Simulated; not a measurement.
## Single-point calculation of SrMgFeO₃

System: SrMgFeO₃ (P1, 6 atoms in the cell).
Method: DFT PBE+U, scalar-relativistic, plane waves, PAW, Ueff = 5.3 eV on Fe d, spin-polarised.

The structure derives from a Materials Project entry. Figures and captions count atoms from 1; the log counts them from 0 in places.

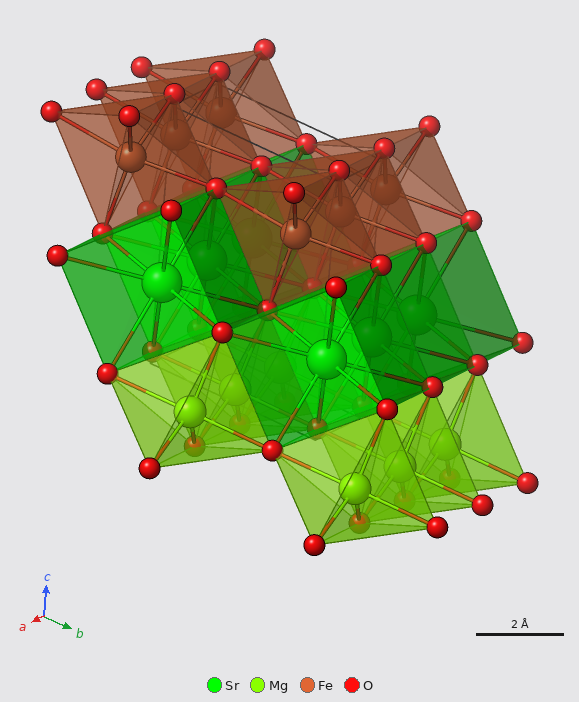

*The structure (polyhedral view of the cell of the calculation, repeated 3 × 2 × 1, seen slightly off an axis; polyhedra are completed across the faces of the cell). An atom can appear more than once, as a periodic image.*

Key numbers

- outcome: converged
- space group (tolerance 0.01 Å): P1 (1)
- electrons treated: 54
- free energy: −11654.4847 eV
- Fermi energy: 10.584 eV
- gap on the k-point mesh: 1.54 eV
- net moment of the cell: 4.00 μB
- integrated absolute moment: 4.01 μB
- largest force (length of the vector): 0.123 eV/Å
- hardware: 2 threads of Arm Neoverse N1, 98 GiB of memory available, shared host
- wall time: 78 s (CPU time 2.5 min)
- peak memory: 0.89 GiB

Notes

The program warns: the state was not tested for a lower one.

Input file
```yaml
crystal:
  lattice:
    - [3.361578968, 0.0, 0.0]
    - [-0.0062782628, 4.2933991616, 0.0]
    - [-1.6120715164, -2.1376454181, 5.3496904999]
  atoms:
    - { symbol: Sr, position: [0.36573015, 0.3721346, 0.54212793] }
    - { symbol: Mg, position: [0.68701309, 0.6815561, 0.16019167] }
    - { symbol: Fe, position: [0.07284894, 0.05607977, 0.90966476], spin: 3.32 }
    - { symbol: O, position: [0.08255494, 0.57251162, 0.94242037], spin: 0.05 }
    - { symbol: O, position: [0.84251348, 0.87061032, 0.53763009], spin: 0.06 }
    - { symbol: O, position: [0.68267239, 0.18044058, 0.15796518], spin: 0.07 }
magnetization:
  spin_polarized: true
basis:
  ecutwfc: 420
  fft_grid_basis: typed
kpoints:
  mp_grid: { grid: [8, 6, 6] }
hamiltonian:
  xc: pbe
  hubbard: { sites: [{ species: Fe, l: d, u_eff: 5.3 }] }
  pseudopotentials: { kind: paw }
scf:
  occupations: { method: gaussian, width: 0.05 }
  n_extra_bands: 9
output:
  forces: true
  stress: false
  eigenvalues: true
  bader: false
  write_density: false
  volumetric_format: npy
  populations: true
  band_densities:
    - { e_range: [-1.37, -0.76] }
    - { e_range: [0.76, 1.37] }
    - { e_range: [-7.44, -5.2] }
    - { e_range: [-5.2, -2.99] }
    - { e_range: [-7.45, -0.74] }
    - { e_range: [-17.05, -15.99] }
    - { e_range: [-19.14, -17.52] }
  dos:
    e_range: [-30, 8]
    de: 0.02
    method: { smearing: { sigma: 0.03, scheme: gaussian } }
    projected: { site_lists: { Fe: [Fe], Mg: [Mg], O: [O], Sr: [Sr] } }
checkpoint:
  read: start.run
  write: ck
  compress: false
  write_wavefunctions: false
  write_every: 100000
```

Command:
```bash
dft run input.yaml --threads 2 --pin off --max-ram 4096MiB --backend cpu --events-out ev --progress --plain --runs-dir out
```

What the program printed
```
Warning: checkpoint.read: spin seed differs: saved dcb03e055582…, current e6a134866d2d…; the loaded state replaces the seed-built initial guess (but the starting_ns of a DFT+U solve that opens without the state's occupation matrices), so the run may converge into the producing seed's basin, or, where the symmetry group that follows from this deck's starting moments and starting_ns does not hold the saved magnetisation, lose that magnetisation at its first build. Where atoms have moved since the state was saved, this difference can also decide whether moments are moved with them. A self-consistent run of this deck without the state starts from its starting moments and, under a DFT+U term, its starting_ns
Sr: projections on atomic orbitals take those of the free atom [Ar 3d10] 4s2 4p6 5s2, of charge +0.00 (hamiltonian.pseudopotentials.projection_atoms); the dataset's partial waves leave at most 2.8e-6 of an orbital's norm unspanned inside its sphere
Mg: projections on atomic orbitals take those of the free atom [He] 2s2 2p6 3s2, of charge +0.00 (hamiltonian.pseudopotentials.projection_atoms); the dataset's partial waves leave at most 2.0e-8 of an orbital's norm unspanned inside its sphere
Fe: projections on atomic orbitals take those of the free atom [Ne] 3s2 3p6 3d6 4s2, of charge +0.00 (hamiltonian.pseudopotentials.projection_atoms); the dataset's partial waves leave at most 1.1e-6 of an orbital's norm unspanned inside its sphere
O: projections on atomic orbitals take those of the free atom [He] 2s2 2p4, of charge +0.00 (hamiltonian.pseudopotentials.projection_atoms); the dataset's partial waves leave at most 1.9e-8 of an orbital's norm unspanned inside its sphere
scf.n_extra_bands = 9 over 27 filled bands (N_el = 54.0): the run solves 36 bands
Engine: dft, aarch64-unknown-linux-gnu
Pseudopotentials: kind: paw
Pseudopotential: Sr, paw, valence charge 10, recommended cutoff 420 eV (normal), Sr.paw
Pseudopotential: Mg, paw, valence charge 10, recommended cutoff 420 eV (normal), Mg.paw
Pseudopotential: Fe, paw, valence charge 16, recommended cutoff 420 eV (normal), Fe.paw
Pseudopotential: O, paw, valence charge 6, recommended cutoff 420 eV (normal), O.paw
Functional definition: PBE
  parameter kappa = 0.804
  parameter beta = 0.06672455060314922
  exchange = pbe_x(kappa = kappa, mu = beta*pi^2/3)
  correlation = pbe_c(beta = beta)
Crystal: 6 atoms, lattice volume = 77.210 Å³
Basis set: ecut = 420 eV, 1501 PW (Γ), exchange–correlation on 48×60×80 points (8 copies of the dense FFT grid, shifted against one another)
Bands: 36, of which v1, the nominal top of the filled ones, is band 27 counted from 1 (26 counted from 0)
Symmetry: 1 space group operations
Space group: P1 (ITA 1), of the structure as read, at distance tolerance 4.3e-5 Å
Magnetic group: BNS 1.1 (UNI 1), of the structure as read, at distance tolerance 4.3e-5 Å
k-points: 148 of 288 (time reversal used)
Non-local potential: Sr, projectors of the file, l = 0: 3, l = 1: 2, l = 2: 2
Non-local potential: Mg, projectors of the file, l = 0: 3, l = 1: 2, l = 2: 1
Non-local potential: Fe, projectors of the file, l = 0: 3, l = 1: 2, l = 2: 3, l = 3: 1
Non-local potential: O, projectors of the file, l = 0: 2, l = 1: 2, l = 2: 1
PAW form: soft (Blöchl's): semilocal exchange-correlation on the pseudo side does not see the compensation charge
PAW one-centre angular grid: Sr, 110 points (default); XC on 64 Gauss nodes
PAW one-centre angular grid: Mg, 110 points (default); XC on 64 Gauss nodes
PAW one-centre angular grid: Fe, 590 points (default); XC on 64 Gauss nodes
PAW one-centre angular grid: O, 110 points (default); XC on 64 Gauss nodes
Initial density: read from a saved state, or passed on in memory by an earlier SCF of this step, an earlier step, the calling program or the single point that the run made first
Stability of the state it starts from, as read at its close in the collinear treatment: not read negative (Ritz values of 1 − χ₀K, real part plus size of imaginary part, from 0.050 to 0.051, by the mixing steps under no symmetry, where an eigenvalue check first deferred convergence); its run was given moments
Starting moments: Σ|m| = 3.5 μB on 4 of 6 sites; this step starts from the density that it was given
Initial wavefunctions: pseudopotential atomic-orbital guess
Functional: x = pbe(κ = 0.804, μ = 0.2195149727645171), c = pbe(β = 0.06672455060314922)
iter 1 solved again at ethr=1.04e-5 eV; its pass at ethr=3.10e-3 eV (dr2=5.59e-3 eV) is discarded
SCF iter   1: F=—  HF=-11654.484724 eV  |F-HF|=—  |Δ(HF+E_count)|=         —  Δρ=6.29e-6 (↑4.70e-6 ↓6.29e-6)  dr2=4.62e-8  dr2_m=3.17e-9  M=4.000 μB ∫|m|=4.015 μB  β_m=0.30  ethr=1.04e-5  ⟨swp⟩=2.7  Hψ=73773  notcnv=0
eigensolver tolerance schedule: the retry pair's looser diagonalisation over-reported the residual by 121046.81 of it (diagonalisation noise at an unbounded share of the residual, at the tolerance the schedule requests for it); recorded, not acted on — ethr = c·dr2/N_el stays at c = 1.0e-1
preconditioner: auto → Resta (q_TF=auto, 2.570 Å⁻¹)  ε∞=4.4  [insulator: Δε(μ)=1.537 eV  Ē_g=13.661 eV  σ=0.050 eV  W_gap=1.00  n_scr=22 (ndim 8)  ℏωp=25.4 eV  f_vac=0.003  D(μ)=0.00/eV (n_scr^D=0)  ε∞_Penn≈4.4]
spin=Collinear: Resta preconditioning applied to the charge; magnetization (m = ρ↑ − ρ↓) channel mixes plain (no charge-response kernel on spin).
SCF iter   2: F=—  HF=-11654.484737 eV  |F-HF|=—  |Δ(HF+E_count)|=   1.32e-5  Δρ=3.86e-6 (↑2.44e-6 ↓3.86e-6)  dr2=1.75e-8  dr2_m=1.24e-9  M=4.000 μB ∫|m|=4.015 μB  β_m=0.32  ethr=8.56e-11  ⟨swp⟩=9.6  Hψ=62576  notcnv=0
SCF iter   3: F=-11654.484737 eV  HF=-11654.484737 eV  |F-HF|=2.45e-9  |Δ(HF+E_count)|=  4.77e-10  Δρ=2.70e-6 (↑8.52e-7 ↓2.70e-6)  dr2=3.81e-9  dr2_m=1.05e-9  M=4.000 μB ∫|m|=4.015 μB  ethr=3.25e-11  ⟨swp⟩=2.0  Hψ=28007  notcnv=0
SCF 1 converged in 3 iterations: F = -11654.484737 eV  dr2 = 3.81e-9
  greatest PAW one-centre occupation: 1.005 electrons in one spin orbital (limit 2), on the Fe atom at site 2 (counted from 0), in its partial waves of l = 1
SCF converged after 3 iterations
Magnetization: 4.0000 μB (29.0000 up, 25.0000 down)
Absolute magnetization: 4.0147 μB (∫|ρ↑−ρ↓|, with the PAW one-centre terms)
Spin contamination: 0.0081 ħ² per cell (⟨S²⟩ above its minimum at these occupations)
Per-site moments (μB) at R_I (Å): [(0.0034723580767640322, 1.0938220929808384), (0.0011808223828795854, 0.8336849542913659), (3.3232946575996496, 0.8240958876186287), (0.052324297985660455, 0.8433863965334248), (0.05527746542586163, 0.8240958876186287), (0.07305690625616801, 0.8734271017298755)]
Free energy (F): -11654.484737 eV
Harris-Foulkes:  -11654.484737 eV  (|F-HF|=2.45e-9)
Internal energy: -11654.484737 eV  (E = F + TS)
E sigma→0 (E₀):  -11654.484737 eV
Fermi energy:    10.583678 eV
--- Per-component energies (eV) ---
  E_band       = -703.423790
  E_kinetic    = 1189.786661
  E_local      = -6011.728896  (includes V_loc(G=0)·N_el)
  E_nonlocal   = 672.820832
  E_hartree    = 2287.182037
  E_xc         = -541.407597
  E_vxc        = -633.405297  (∫ρ·V_xc dr)
  E_hubbard    = 0.822518  (on-site DFT+U / exact-exchange correction)
  E_vhub       = -14.947763  (the Hubbard potential's part of the band-sum identity)
  E_paw        = -4832.052363  (= ΣΔE_a)
  E_vpaw       = -480.323608  (= ΣTr[D̂ρ^β])
  E_aug_tail   = 0.008243  (compensation charges beyond the density's cutoff)
  E_ewald      = -4419.916171
  E_smearing   = -0.000000  (= −TS)
  E_closure    = -0.000000  (closes the sum)
  Σ components = -11654.484737   (vs F -11654.484737, Δ=0.00e0)
--- Forces (eV/Å), atoms counted from 1 ---
  atom   1  Sr     0.04286047     0.00128832    -0.03593635
  atom   2  Mg    -0.02015319    -0.00132429    -0.00505924
  atom   3  Fe    -0.07647359     0.00351149    -0.09583598
  atom   4  O     -0.00568787     0.00404133     0.06262500
  atom   5  O      0.03974490    -0.00834752    -0.02917133
  atom   6  O      0.01970512     0.00083238     0.10336431
  max |Σ_I F_I| component: 1.36e-5 eV/Å
--- Band table (eV; the first three rows and the last of 296) ---
  k-point 0 ↑: bands = ["-79.0019", "-64.1270", "-46.0929", "-44.5806", "-44.4592", "-30.9067", "-30.8809", "-30.8730", "-24.3495", "-8.2216", "-7.8920", "-7.2271", "-6.3972", "-5.9723", "-5.9107", "3.5846", "3.6135", "3.7994", "4.4209", "5.5345", "5.7678", "5.9133", "6.8441", "7.1370", "7.3370", "8.0774", "8.4146", "8.4661", "8.6450", "11.3510", "13.6731", "14.9702", "15.4534", "16.6645", "17.2744", "17.8559"]
  k-point 1 ↑: bands = ["-79.0019", "-64.1270", "-46.0929", "-44.5806", "-44.4592", "-30.9067", "-30.8809", "-30.8730", "-24.3493", "-8.3420", "-7.7410", "-7.2375", "-6.3970", "-5.9731", "-5.9244", "3.5284", "3.6054", "3.8072", "4.4744", "5.5155", "5.8500", "5.9110", "6.8570", "7.1775", "7.3854", "7.9895", "8.2278", "8.3888", "8.6798", "11.7234", "13.5554", "14.7667", "15.3081", "16.6640", "17.2764", "17.7698"]
  k-point 2 ↑: bands = ["-79.0020", "-64.1271", "-46.0929", "-44.5806", "-44.4592", "-30.9067", "-30.8809", "-30.8730", "-24.3489", "-8.4795", "-7.5438", "-7.2526", "-6.3966", "-5.9793", "-5.9512", "3.4138", "3.5993", "3.8229", "4.5826", "5.4782", "5.9073", "6.0633", "6.8855", "7.1908", "7.4881", "7.6763", "7.9884", "8.3268", "8.7634", "12.3427", "13.4534", "14.4631", "15.0501", "16.2570", "17.2803", "17.5860"]
  k-point 147 ↓: bands = ["-74.7849", "-64.1257", "-41.2696", "-40.8490", "-40.6782", "-30.9190", "-30.8775", "-30.8729", "-24.2454", "-7.8257", "-7.3625", "-7.0776", "-6.4024", "-6.3634", "-6.2943", "4.2703", "4.7525", "6.3497", "6.5145", "6.6150", "6.9408", "7.1962", "7.7098", "8.1240", "8.8230", "12.2245", "13.7622", "13.8061", "14.2659", "15.2892", "15.5868", "16.2977", "16.6277", "16.8191", "17.2152", "19.9238"]
Occupation matrices written to [file]
--- Löwdin populations: 6 sites ---
  site symbol       q [e]    m [muB]
     0     Sr      8.3462     0.0033
     1     Mg      8.4755     0.0031
     2     Fe     14.8199     3.6896
     3      O      7.2675     0.0766
     4      O      7.2639     0.0892
     5      O      7.2515     0.1079
  spilling = 0.010659 (of n_electrons = 54.000000)
--- Band densities, each state counted as filled ---
  window                                       electrons  max residual (eV)  cut levels
  e_range: [-1.37, -0.76]            0.451389 + 0.000000             2.7e-6           0
  e_range: [0.76, 1.37]              0.010417 + 0.010417             7.8e-5           0
  e_range: [-7.44, -5.2]             5.604167 + 1.375000             4.7e-6           0
  e_range: [-5.2, -2.99]             4.871528 + 6.024306             4.6e-6           0
  e_range: [-7.45, -0.74]          14.000000 + 10.000000             4.7e-6           0
  e_range: [-17.05, -15.99]          3.000000 + 3.000000             4.7e-6           0
  e_range: [-19.14, -17.52]          3.000000 + 3.000000             4.7e-6           0
```

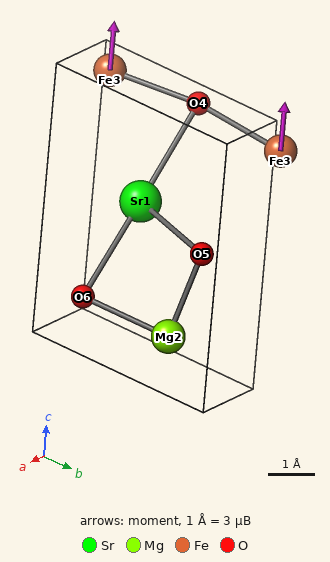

*Magnetic moments of the sites as pink arrows (ball-and-stick view of the cell of the calculation, seen slightly off an axis; atoms are numbered from 1 in the order of the input); small moments hardly show. The run is collinear, so the axis drawn is arbitrary.*

Site moments: Fe3 (3.32 μB); O6 (0.07 μB); O5 (0.06 μB); O4 (0.05 μB). They are counted near the atoms and needn't add up to the moment of the cell.

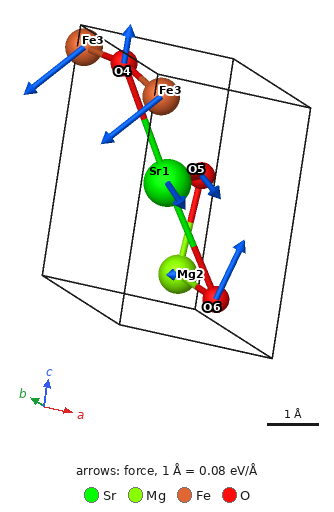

*Forces on the atoms as blue arrows (ball-and-stick view of the cell of the calculation, seen slightly off an axis; atoms are numbered from 1 in the order of the input).*

The largest act on Fe3 (0.12 eV/Å); O6 (0.11 eV/Å); O4 (0.06 eV/Å); Sr1 (0.06 eV/Å), among others. The geometry is not a stationary point of this energy.

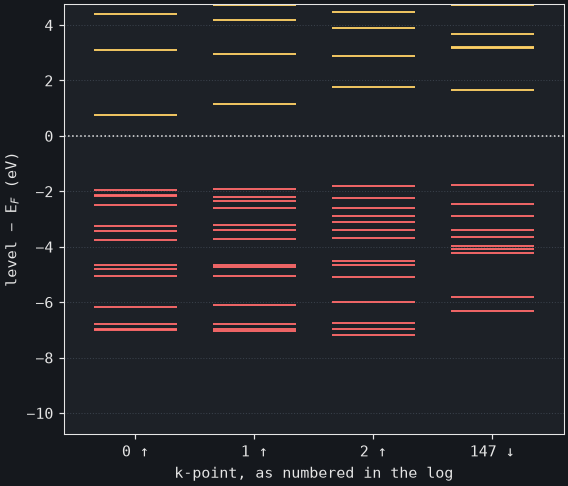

*Kohn–Sham levels near the Fermi level (dotted) at the few k-points that the log prints; levels within 0.02 eV of each other stand side by side.*

Among these points the highest filled and lowest empty levels are 2.53 eV apart; the gap on the full mesh, 1.54 eV, has an edge at a point that isn't printed.
